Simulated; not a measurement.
# Cs2S5: a trial structure relaxed, part 2 of 4

Aim: relax Cs2S5 from this start, structure listed in a database for this formula (P2_12_12_1, No. 19), and see where it ends.

DFT PBE, scalar-relativistic, plane waves, PAW.

**3. Relaxing cell and atoms**

input.yaml reads:

```yaml
crystal:
  lattice:
    - [6.88181348, 0.0, 0.0]
    - [0.0, 7.27034598, 0.0]
    - [0.0, 0.0, 18.57177016]
  atoms:
    - { symbol: Cs, position: [0.11318986, 0.5776763, 0.01738187] }
    - { symbol: Cs, position: [0.61318986, 0.9223237, 0.98261813] }
    - { symbol: Cs, position: [0.88681014, 0.0776763, 0.48261813] }
    - { symbol: Cs, position: [0.38681014, 0.4223237, 0.51738187] }
    - { symbol: Cs, position: [0.575402, 0.75671686, 0.33662851] }
    - { symbol: Cs, position: [0.075402, 0.74328314, 0.66337149] }
    - { symbol: Cs, position: [0.424598, 0.25671686, 0.16337149] }
    - { symbol: Cs, position: [0.924598, 0.24328314, 0.83662851] }
    - { symbol: S, position: [0.08948443, 0.07554471, 0.02725538] }
    - { symbol: S, position: [0.58948443, 0.42445529, 0.97274462] }
    - { symbol: S, position: [0.91051557, 0.57554471, 0.47274462] }
    - { symbol: S, position: [0.41051557, 0.92445529, 0.52725538] }
    - { symbol: S, position: [0.46583966, 0.76362885, 0.15402095] }
    - { symbol: S, position: [0.96583966, 0.73637115, 0.84597905] }
    - { symbol: S, position: [0.53416034, 0.26362885, 0.34597905] }
    - { symbol: S, position: [0.03416034, 0.23637115, 0.65402095] }
    - { symbol: S, position: [0.93084603, 0.12018763, 0.11831134] }
    - { symbol: S, position: [0.43084603, 0.37981237, 0.88168866] }
    - { symbol: S, position: [0.06915397, 0.62018763, 0.38168866] }
    - { symbol: S, position: [0.56915397, 0.87981237, 0.61831134] }
    - { symbol: S, position: [0.93343552, 0.89612923, 0.18778284] }
    - { symbol: S, position: [0.43343552, 0.60387077, 0.81221716] }
    - { symbol: S, position: [0.06656448, 0.39612923, 0.31221716] }
    - { symbol: S, position: [0.56656448, 0.10387077, 0.68778284] }
    - { symbol: S, position: [0.75124773, 0.68985638, 0.14902447] }
    - { symbol: S, position: [0.25124773, 0.81014362, 0.85097553] }
    - { symbol: S, position: [0.24875227, 0.18985638, 0.35097553] }
    - { symbol: S, position: [0.74875227, 0.31014362, 0.64902447] }
basis:
  ecutwfc: 420
kpoints:
  mp_grid: { grid: [4, 4, 2] }
hamiltonian:
  xc: pbe
scf:
  occupations: { method: gaussian, width: 0.02 }
output:
  forces: true
  stress: true
  eigenvalues: true
relax:
  adjacent_minimum: "off"
  f_tol: 0.01
  max_steps: 80
  cell: { stress_tol: 0.05 }
```

Command:

```sh
> dft run input.yaml --threads 4 --pin off --max-ram 10240MiB --backend cpu --events-out ev --progress --plain --runs-dir out
```

What it wrote:

```text
Warning: RAYON_NUM_THREADS=4 ignored (pool sized by the plan → 4); use --threads N
Engine: dft, x86_64-unknown-linux-gnu
Pseudopotentials: kind: paw
Pseudopotential: Cs, paw, valence charge 9, recommended cutoff 420 eV (normal), Cs.paw
Pseudopotential: S, paw, valence charge 6, recommended cutoff 420 eV (normal), S.paw
Functional definition: PBE
  parameter kappa = 0.804
  parameter beta = 0.06672455060314922
  exchange = pbe_x(kappa = kappa, mu = beta*pi^2/3)
  correlation = pbe_c(beta = beta)
Crystal: 28 atoms, lattice volume = 929.204 Å³
Basis set: ecut = 420 eV, 18141 PW (Γ), exchange–correlation on 96×100×250 points (8 copies of the dense FFT grid, shifted against one another)
Bands: 124, of which v1, the nominal top of the filled ones, is band 96 counted from 1 (95 counted from 0)
Symmetry: 4 space group operations
Space group: P212121 (ITA 19), of the structure as read, at distance tolerance 9.8e-5 Å
k-points: 18 of 32
Non-local potential: Cs, projectors of the file, l = 0: 3, l = 1: 2, l = 2: 2, l = 3: 2
Non-local potential: S, projectors of the file, l = 0: 2, l = 1: 2, l = 2: 2
PAW form: soft (Blöchl's): semilocal exchange-correlation on the pseudo side does not see the compensation charge
PAW one-centre angular grid: Cs, 194 points (default); XC on 64 Gauss nodes
PAW one-centre angular grid: S, 110 points (default); XC on 64 Gauss nodes
Initial density: superposition of atomic densities (neutral atoms: chi_scale 0, normalization atom), corrected by the library's trained network
Initial wavefunctions: pseudopotential atomic-orbital guess
Functional: x = pbe(κ = 0.804, μ = 0.2195149727645171), c = pbe(β = 0.06672455060314922)
SCF iter   1: F=—  HF=-63425.036329 eV  |F-HF|=—  |Δ(HF+E_count)|=         —  Δρ=2.18e-3  dr2=4.54e-2  ethr=1.77e-3  ⟨swp⟩=7.4  Hψ=10598  notcnv=0  defer=159
preconditioner: auto → Resta (q_TF=auto, 2.098 Å⁻¹)  ε∞=3.5  [insulator: Δε(μ)=1.788 eV  Ē_g=10.159 eV  σ=0.020 eV  W_gap=1.00  n_scr=152 (ndim 8)  ℏωp=16.2 eV  f_vac=0.038  D(μ)=0.00/eV (n_scr^D=0)  ε∞_Penn≈3.5]
SCF iter   2: F=—  HF=-63425.029974 eV  |F-HF|=—  |Δ(HF+E_count)|=   6.36e-3  Δρ=1.08e-3  dr2=1.06e-2  ethr=2.36e-5  ⟨swp⟩=2.4  Hψ=4279  notcnv=0  defer=398
SCF iter   3: F=—  HF=-63425.033255 eV  |F-HF|=—  |Δ(HF+E_count)|=   3.28e-3  Δρ=2.78e-4  dr2=1.59e-3  ethr=5.54e-6  ⟨swp⟩=2.4  Hψ=3069  notcnv=0  defer=398
SCF iter   4: F=—  HF=-63425.033510 eV  |F-HF|=—  |Δ(HF+E_count)|=   2.54e-4  Δρ=1.05e-4  dr2=1.98e-4  ethr=8.26e-7  ⟨swp⟩=2.0  Hψ=2622  notcnv=0  defer=398
SCF iter   5: F=—  HF=-63425.033667 eV  |F-HF|=—  |Δ(HF+E_count)|=   1.57e-4  Δρ=3.36e-5  dr2=1.79e-5  ethr=1.03e-7  ⟨swp⟩=2.1  Hψ=2909  notcnv=0  defer=398
SCF iter   6: F=—  HF=-63425.033224 eV  |F-HF|=—  |Δ(HF+E_count)|=   4.43e-4  Δρ=1.01e-5  dr2=1.67e-6  ethr=9.31e-9  ⟨swp⟩=2.0  Hψ=3256  notcnv=0  defer=398
SCF iter   7: F=—  HF=-63425.033225 eV  |F-HF|=—  |Δ(HF+E_count)|=   9.61e-7  Δρ=4.30e-6  dr2=3.38e-7  ethr=8.69e-10  ⟨swp⟩=2.0  Hψ=3417  notcnv=0  defer=398
SCF iter   8: F=-63425.033225 eV  HF=-63425.033225 eV  |F-HF|=1.51e-8  |Δ(HF+E_count)|=   7.30e-8  Δρ=1.01e-6  dr2=1.70e-8  ethr=5.21e-11  ⟨swp⟩=15.2  Hψ=13071  notcnv=0
SCF 1 converged in 8 iterations: F = -63425.033225 eV  dr2 = 1.70e-8
relax step   1: F+E_penalty+E_count = -63425.03322505 eV  Δ(F+E_penalty+E_count) = +0.000e0 eV  max|allowed force component| = 3.018e-1 eV/Å  Δτ_max = 0.0000 Å  P = +1.132 GPa  Ω = 929.204 Å³  (8 SCF iters, dr2 threshold 1.00e-7 eV, accepted)
[... from here on, the SCF cycles and remarks between the steps are left out ...]
relax step   2: F+E_penalty+E_count = -63425.15138204 eV  Δ(F+E_penalty+E_count) = -1.182e-1 eV  max|allowed force component| = 5.837e-2 eV/Å  Δτ_max = 0.0208 Å  P = +0.365 GPa  Ω = 955.432 Å³  energy of the carried Pulay correction = -4.230e-4 eV  (6 SCF iters, dr2 threshold 2.80e-6 eV, accepted)
relax step   3: F+E_penalty+E_count = -63425.19084777 eV  Δ(F+E_penalty+E_count) = -3.947e-2 eV  max|allowed force component| = 2.186e-2 eV/Å  Δτ_max = 0.0364 Å  P = +0.018 GPa  Ω = 983.340 Å³  energy of the carried Pulay correction = -8.604e-4 eV  (7 SCF iters, dr2 threshold 3.54e-7 eV, accepted)
relax step   4: F+E_penalty+E_count = -63425.20970495 eV  Δ(F+E_penalty+E_count) = -1.886e-2 eV  max|allowed force component| = 6.615e-2 eV/Å  Δτ_max = 0.0877 Å  P = -0.019 GPa  Ω = 996.875 Å³  energy of the carried Pulay correction = -1.068e-3 eV  (9 SCF iters, dr2 threshold 2.99e-8 eV, accepted)
relax step   5: F+E_penalty+E_count = -63425.23525132 eV  Δ(F+E_penalty+E_count) = -2.555e-2 eV  max|allowed force component| = 7.752e-2 eV/Å  Δτ_max = 0.1397 Å  P = -0.066 GPa  Ω = 1014.925 Å³  energy of the carried Pulay correction = -1.340e-3 eV  (8 SCF iters, dr2 threshold 2.73e-7 eV, accepted)
relax step   6: F+E_penalty+E_count = -63425.25575386 eV  Δ(F+E_penalty+E_count) = -2.050e-2 eV  max|allowed force component| = 9.491e-2 eV/Å  Δτ_max = 0.1948 Å  P = -0.094 GPa  Ω = 1029.109 Å³  energy of the carried Pulay correction = -1.551e-3 eV  (8 SCF iters, dr2 threshold 3.76e-7 eV, accepted)
relax step   7: F+E_penalty+E_count = -63425.26694741 eV  Δ(F+E_penalty+E_count) = -1.119e-2 eV  max|allowed force component| = 6.149e-2 eV/Å  Δτ_max = 0.1250 Å  P = -0.068 GPa  Ω = 1027.763 Å³  energy of the carried Pulay correction = -1.531e-3 eV  (8 SCF iters, dr2 threshold 5.63e-7 eV, accepted)
relax step   8: F+E_penalty+E_count = -63425.26471802 eV  Δ(F+E_penalty+E_count) = +2.229e-3 eV  max|allowed force component| = 1.366e-1 eV/Å  Δτ_max = 0.0873 Å  P = +0.034 GPa  Ω = 1015.791 Å³  energy of the carried Pulay correction = -1.353e-3 eV  (8 SCF iters, dr2 threshold 2.36e-7 eV, rejected (line search))
relax step   9: F+E_penalty+E_count = -63425.27899831 eV  Δ(F+E_penalty+E_count) = -1.205e-2 eV  max|allowed force component| = 4.820e-2 eV/Å  Δτ_max = 0.0436 Å  P = -0.007 GPa  Ω = 1021.599 Å³  energy of the carried Pulay correction = -1.440e-3 eV  (11 SCF iters, accepted)
relax step  10: F+E_penalty+E_count = -63425.28506030 eV  Δ(F+E_penalty+E_count) = -6.062e-3 eV  max|allowed force component| = 2.016e-2 eV/Å  Δτ_max = 0.0770 Å  P = +0.025 GPa  Ω = 1016.457 Å³  energy of the carried Pulay correction = -1.363e-3 eV  (8 SCF iters, dr2 threshold 1.45e-7 eV, accepted)
relax step  11: F+E_penalty+E_count = -63425.28729314 eV  Δ(F+E_penalty+E_count) = -2.233e-3 eV  max|allowed force component| = 1.554e-2 eV/Å  Δτ_max = 0.0337 Å  P = +0.035 GPa  Ω = 1014.002 Å³  energy of the carried Pulay correction = -1.326e-3 eV  (8 SCF iters, dr2 threshold 2.54e-8 eV, accepted)
relax step  12: F+E_penalty+E_count = -63425.28983034 eV  Δ(F+E_penalty+E_count) = -2.537e-3 eV  max|allowed force component| = 2.738e-2 eV/Å  Δτ_max = 0.0594 Å  P = +0.014 GPa  Ω = 1013.050 Å³  energy of the carried Pulay correction = -1.312e-3 eV  (9 SCF iters, dr2 threshold 1.51e-8 eV, accepted)
relax step  13: F+E_penalty+E_count = -63425.28924743 eV  Δ(F+E_penalty+E_count) = +5.829e-4 eV  max|allowed force component| = 5.847e-2 eV/Å  Δτ_max = 0.0352 Å  P = -0.023 GPa  Ω = 1015.656 Å³  energy of the carried Pulay correction = -1.351e-3 eV  (8 SCF iters, dr2 threshold 4.68e-8 eV, rejected (line search))
relax step  14: F+E_penalty+E_count = -63425.29125492 eV  Δ(F+E_penalty+E_count) = -1.425e-3 eV  max|allowed force component| = 1.333e-2 eV/Å  Δτ_max = 0.0172 Å  P = +0.002 GPa  Ω = 1015.719 Å³  energy of the carried Pulay correction = -1.352e-3 eV  (10 SCF iters, accepted)
relax step  15: F+E_penalty+E_count = -63425.29170725 eV  Δ(F+E_penalty+E_count) = -4.523e-4 eV  max|allowed force component| = 1.399e-2 eV/Å  Δτ_max = 0.0156 Å  P = -0.011 GPa  Ω = 1017.311 Å³  energy of the carried Pulay correction = -1.376e-3 eV  (8 SCF iters, dr2 threshold 1.11e-8 eV, accepted)
relax step  16: F+E_penalty+E_count = -63425.29205376 eV  Δ(F+E_penalty+E_count) = -3.465e-4 eV  max|allowed force component| = 9.288e-3 eV/Å  Δτ_max = 0.0132 Å  P = -0.014 GPa  Ω = 1018.043 Å³  energy of the carried Pulay correction = -1.387e-3 eV  (8 SCF iters, dr2 threshold 1.22e-8 eV, accepted)
relax step  17: F+E_penalty+E_count = -63425.29239710 eV  Δ(F+E_penalty+E_count) = -3.433e-4 eV  max|allowed force component| = 3.818e-3 eV/Å  Δτ_max = 0.0125 Å  P = -0.009 GPa  Ω = 1018.164 Å³  energy of the carried Pulay correction = -1.389e-3 eV  (9 SCF iters, accepted)
relax step  18: F+E_penalty+E_count = -63425.29886543 eV  Δ(F+E_penalty+E_count) = -6.468e-3 eV  max|allowed force component| = 4.348e-3 eV/Å  Δτ_max = 0.0000 Å  P = +0.003 GPa  Ω = 1018.164 Å³  stress off target by 2.11e-2 GPa  SCF on the basis re-selected at this cell (its energy is not comparable with the rows above)  (6 SCF iters)
basis re-selected at this cell: Δ(F+E_penalty+E_count) = -6.468e-3 eV, ΔP = +0.012 GPa vs the last step (what re-selecting the basis moved, of the pressure what is left beyond the Pulay correction that the steps carried, after the strain that the cell walked since its last selection, with what the two solves' SCF thresholds leave and, on support functions, any second-order correction that the steps lacked; it is no measure of the basis error at this ecutwfc). The dense FFT grid was sized anew with the basis: this SCF ran on 48×48×144 points, the steps before it on 48×50×125, so part of this shift can come from that change (see relax.cell in the input reference). This SCF's stress stands 2.11e-2 GPa from its target on what of the cell is left free (relax.cell.stress_tol is 5.00e-2 GPa) and its largest allowed force component is 4.35e-3 eV/Å (relax.f_tol is 1.00e-2 eV/Å): within both
SCF converged after 6 iterations
Free energy (F): -63425.298865 eV
Harris-Foulkes:  -63425.298865 eV  (|F-HF|=5.82e-11)
Internal energy: -63425.298865 eV  (E = F + TS)
E sigma→0 (E₀):  -63425.298865 eV
Fermi energy:    4.158604 eV
--- Per-component energies (eV) ---
  E_band       = -836.718063
  E_kinetic    = 3268.540430
  E_local      = -6127.867041  (includes V_loc(G=0)·N_el)
  E_nonlocal   = 814.779162
  E_hartree    = 2113.780854
  E_xc         = -3333.455489
  E_vxc        = -2754.757366  (∫ρ·V_xc dr)
  E_paw        = -52538.807093  (= ΣΔE_a)
  E_vpaw       = -264.975031  (= ΣTr[D̂ρ^β])
  E_aug_tail   = 0.000021  (compensation charges beyond the density's cutoff)
  E_ewald      = -7622.269708
  E_smearing   = -0.000000  (= −TS)
  E_closure    = 0.000000  (closes the sum)
  Σ components = -63425.298865   (vs F -63425.298865, Δ=0.00e0)
--- Forces (eV/Å), atoms counted from 1 ---
  atom   1  Cs     0.00125205     0.00171509     0.00274838
  atom   2  Cs     0.00125205    -0.00171509    -0.00274838
  atom   3  Cs    -0.00125205     0.00171509    -0.00274838
  atom   4  Cs    -0.00125205    -0.00171509     0.00274838
  atom   5  Cs    -0.00236729    -0.00085567     0.00081272
  atom   6  Cs    -0.00236729     0.00085567    -0.00081272
  atom   7  Cs     0.00236729    -0.00085567    -0.00081272
  atom   8  Cs     0.00236729     0.00085567     0.00081272
  atom   9  S     -0.00007018    -0.00009996    -0.00179707
  atom  10  S     -0.00007018     0.00009996     0.00179707
  atom  11  S      0.00007018    -0.00009996     0.00179707
  atom  12  S      0.00007018     0.00009996    -0.00179707
  atom  13  S      0.00130830    -0.00338735    -0.00192611
  atom  14  S      0.00130830     0.00338735     0.00192611
  atom  15  S     -0.00130830    -0.00338735     0.00192611
  atom  16  S     -0.00130830     0.00338735    -0.00192611
  atom  17  S     -0.00043546    -0.00434768     0.00197061
  atom  18  S     -0.00043546     0.00434768    -0.00197061
  atom  19  S      0.00043546    -0.00434768    -0.00197061
  atom  20  S      0.00043546     0.00434768     0.00197061
  atom  21  S      0.00079245     0.00090746    -0.00235096
  atom  22  S      0.00079245    -0.00090746     0.00235096
  atom  23  S     -0.00079245     0.00090746     0.00235096
  atom  24  S     -0.00079245    -0.00090746    -0.00235096
  atom  25  S     -0.00363199     0.00320360     0.00111141
  atom  26  S     -0.00363199    -0.00320360    -0.00111141
  atom  27  S      0.00363199     0.00320360    -0.00111141
  atom  28  S      0.00363199    -0.00320360     0.00111141
  max |Σ_I F_I| component: 6.07e-18 eV/Å
--- Stress (GPa, compression-positive) ---
        0.004595       0.000000       0.000000
        0.000000      -0.016060       0.000000
        0.000000       0.000000       0.021089
  P = ⅓ Tr σ = 0.0032 GPa (0.032 kbar)
--- Band table (eV; the first three rows and the last of 18) ---
  k-point 0: bands = ["-17.9371", "-17.9363", "-17.9211", "-17.9203", "-17.8184", "-17.8184", "-17.7800", "-17.7800", "-12.6919", "-12.6884", "-12.6813", "-12.6779", "-11.3818", "-11.3807", "-11.3724", "-11.3715", "-9.5008", "-9.4992", "-9.4837", "-9.4823", "-7.3912", "-7.3906", "-7.3889", "-7.3887", "-6.0742", "-6.0301", "-6.0267", "-5.9798", "-4.9352", "-4.9051", "-4.9009", "-4.8790", "-4.8705", "-4.8591", "-4.8492", "-4.8397", "-4.8095", "-4.7869", "-4.7836", "-4.7628", "-4.7375", "-4.7319", "-4.7292", "-4.6643", "-4.6558", "-4.6282", "-4.6273", "-4.6182", "-4.5816", "-4.5760", "-4.4860", "-4.4860", "-2.5267", "-2.4791", "-2.4518", "-2.4100", "-1.5869", "-1.5693", "-1.4519", "-1.3663", "-1.3273", "-1.2327", "-1.2278", "-1.2246", "-0.8509", "-0.8455", "-0.7569", "-0.7316", "0.2859", "0.3026", "0.3829", "0.3831", "0.4361", "0.4418", "0.4774", "0.4780", "1.6958", "1.7362", "1.7614", "1.7991", "1.9668", "2.0424", "2.0495", "2.0948", "2.1297", "2.1404", "2.1511", "2.1708", "2.9662", "2.9832", "3.0397", "3.1015", "3.1209", "3.1600", "3.1798", "3.1824", "5.1326", "5.3037", "5.3220", "5.4162", "5.6782", "5.7886", "5.8011", "5.9010", "6.0271", "6.0610", "6.4299", "6.4843", "6.8035", "6.8711", "6.9448", "7.0017", "7.0333", "7.4346", "7.5062", "7.5379", "7.6984", "7.7967", "7.8779", "7.9681", "8.0247", "8.0916", "8.1864", "8.3072"]
[... 3 lines left out ...]
--- Relaxed structure (17 steps of the walk, 15 accepted, 1 SCFs on fresh bases) ---
  F+E_penalty+E_count = -63425.29886543 eV   max|allowed force component| = 4.348e-3 eV/Å   (the final SCF, on the basis selected at the relaxed cell)
  cell:  # Å, volume = 1018.1637 Å³
    - [7.020419629504228, -9.688457249429373e-20, 1.5280074800158627e-34]
    - [-1.0235446865931451e-19, 7.1257582773342225, -7.138685081043197e-33]
    - [4.12359384689621e-34, -1.8235448345163243e-32, 20.35276623771151]
  atoms:
    - { symbol: Cs, position: [0.12231245233654178, 0.5679272794662945, 0.00732005999587755] }
    - { symbol: Cs, position: [0.6223124523365416, 0.9320727205337057, 0.9926799400041224] }
    - { symbol: Cs, position: [0.8776875476634585, 0.06792727946629465, 0.4926799400041225] }
    - { symbol: Cs, position: [0.37768754766345825, 0.43207272053370555, 0.5073200599958775] }
    - { symbol: Cs, position: [0.5977881441461087, 0.7003733834102535, 0.3182725046233741] }
    - { symbol: Cs, position: [0.09778814414610859, 0.7996266165897467, 0.6817274953766258] }
    - { symbol: Cs, position: [0.4022118558538913, 0.20037338341025346, 0.18172749537662589] }
    - { symbol: Cs, position: [0.9022118558538912, 0.2996266165897467, 0.8182725046233742] }
    - { symbol: S, position: [0.08022721905546429, 0.07446253987804935, 0.049019634895356344] }
    - { symbol: S, position: [0.5802272190554644, 0.4255374601219507, 0.9509803651046438] }
    - { symbol: S, position: [0.9197727809445357, 0.5744625398780495, 0.4509803651046437] }
    - { symbol: S, position: [0.4197727809445357, 0.9255374601219506, 0.5490196348953563] }
    - { symbol: S, position: [0.464991103041866, 0.6985222037392337, 0.14608439970304646] }
    - { symbol: S, position: [0.964991103041866, 0.8014777962607664, 0.8539156002969535] }
    - { symbol: S, position: [0.535008896958134, 0.19852220373923382, 0.3539156002969535] }
    - { symbol: S, position: [0.03500889695813404, 0.3014777962607662, 0.6460843997030465] }
    - { symbol: S, position: [0.9244380581560772, 0.07362444056321076, 0.13464423246767984] }
    - { symbol: S, position: [0.4244380581560769, 0.42637555943678934, 0.8653557675323202] }
    - { symbol: S, position: [0.07556194184392297, 0.5736244405632107, 0.3653557675323202] }
    - { symbol: S, position: [0.5755619418439231, 0.9263755594367894, 0.6346442324676799] }
    - { symbol: S, position: [0.9298312842070419, 0.8114111710862228, 0.18144704792444785] }
    - { symbol: S, position: [0.42983128420704175, 0.6885888289137774, 0.8185529520755522] }
    - { symbol: S, position: [0.07016871579295833, 0.3114111710862227, 0.318552952075552] }
    - { symbol: S, position: [0.5701687157929585, 0.1885888289137773, 0.6814470479244479] }
    - { symbol: S, position: [0.7457865072376009, 0.6225306592350793, 0.13372090085135147] }
    - { symbol: S, position: [0.24578650723760082, 0.8774693407649208, 0.8662790991486488] }
    - { symbol: S, position: [0.2542134927623992, 0.12253065923507911, 0.3662790991486485] }
    - { symbol: S, position: [0.7542134927623991, 0.37746934076492095, 0.6337209008513514] }
```

Wall time 12 min (4 threads of Intel Xeon Platinum 8559C (Emerald Rapids), shared host); peak memory 3.6 GiB.

The steps of the relaxation:

```
step  E - E(step 1) (eV/cell)  largest force component (eV/Å)  pressure (GPa)  volume (Å³)
   1                   0.0000                          0.3018            1.13       929.20
   2                  -0.1182                          0.0584            0.37       955.43
   3                  -0.1576                          0.0219            0.02       983.34
   4                  -0.1765                          0.0661           -0.02       996.87
   5                  -0.2020                          0.0775           -0.07      1014.93
   6                  -0.2225                          0.0949           -0.09      1029.11
   7                  -0.2337                          0.0615           -0.07      1027.76
   8                  -0.2315                          0.1366            0.03      1015.79
   9                  -0.2458                          0.0482           -0.01      1021.60
  10                  -0.2518                          0.0202            0.03      1016.46
  11                  -0.2541                          0.0155            0.04      1014.00
  12                  -0.2566                          0.0274            0.01      1013.05
  13                  -0.2560                          0.0585           -0.02      1015.66
  14                  -0.2580                          0.0133            0.00      1015.72
  15                  -0.2585                          0.0140           -0.01      1017.31
  16                  -0.2588                          0.0093           -0.01      1018.04
  17                  -0.2592                          0.0038           -0.01      1018.16
  18                  -0.2656                          0.0043            0.00      1018.16
```

Step 1 is the start. Step 18 repeats the geometry before it on a plane-wave basis chosen anew for that cell, so its energy need not be comparable with the rows above. Steps 8, 13 were tried and not accepted.

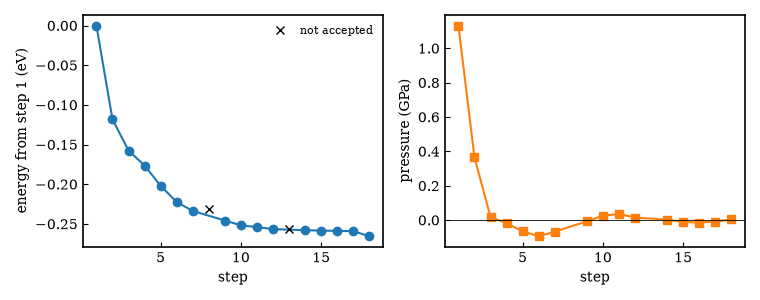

Energy and pressure along the relaxation.

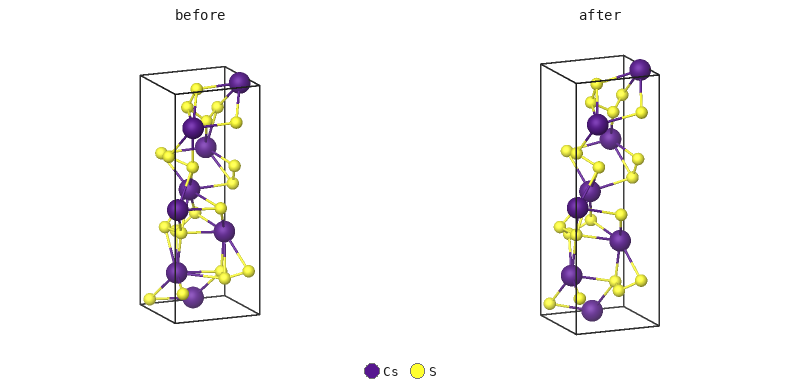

Before and after, at one scale.

|  | before | after | change |
| --- | --- | --- | --- |
| a (Å) | 6.882 | 7.020 | +2.0 % |
| b (Å) | 7.270 | 7.126 | -2.0 % |
| c (Å) | 18.572 | 20.353 | +9.6 % |
| volume (Å³/atom) | 33.19 | 36.36 | +9.6 % |
| shortest distance (Å) | 2.038 | 2.057 | +0.9 % |
| space group (0.01 Å) | P2_12_12_1 | P2_12_12_1 | same |

The run keeps the 4 symmetry operations of the start, so it could not have lowered the symmetry.

(Part 2 of 4 ends here.)
